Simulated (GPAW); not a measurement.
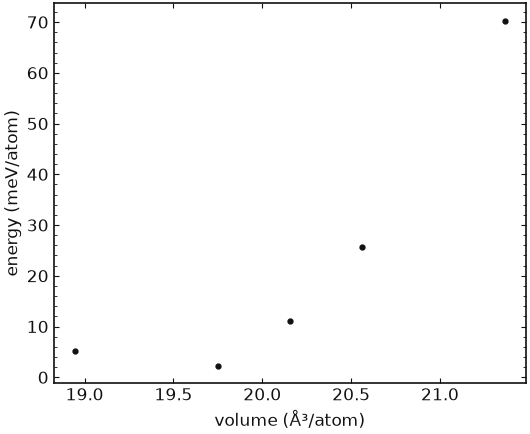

The plot gives the computed energy against volume for ZrAs, space group P6_3/mmc (No. 194).

Structure:
```
Zr As
1.0
     3.80400    0.00000    0.00000
    -1.90200    3.29436    0.00000
     0.00000    0.00000   12.86700
Zr As
4 4
Cartesian
  1.9020 1.0981 11.3616
  0.0000 2.1962 4.9281
  1.9020 1.0981 7.9389
  0.0000 2.1962 1.5054
  0.0000 2.1962 9.6502
  1.9020 1.0981 3.2168
  0.0000 0.0000 6.4335
  0.0000 0.0000 0.0000
```

Computed with GPAW 26.7.0: PAW DFT in plane waves, on a grid or in atomic orbitals, no spin polarisation; energies at scaled volumes of the given cell, shape and fractions fixed, counted from the fit's minimum, third-order Birch-Murnaghan fit. Level: LDA.

- k mesh: 5×5×2
- occupations: Fermi–Dirac
- smearing width: 0.05 eV
- potentials: GPAW PAW data sets (gpaw data 1.2.1)
- wave cutoff: 600 eV
- program settings: basis pw

The points at volume 19.35 Å³/atom and 20.96 Å³/atom are left out of the plot. What values does the calculation give there?

```
volume (Å³/atom)  energy (meV/atom)
           19.35               0.12
           20.96              45.63
```

Keep in mind: shape and atomic fractions are frozen while scaling, which makes layered, chain and framework solids too stiff.

The LDA equation of state behind this (8 atoms in its input) took 9.1 min on one thread of Arm Neoverse V2. The host was shared, so the time is rough.
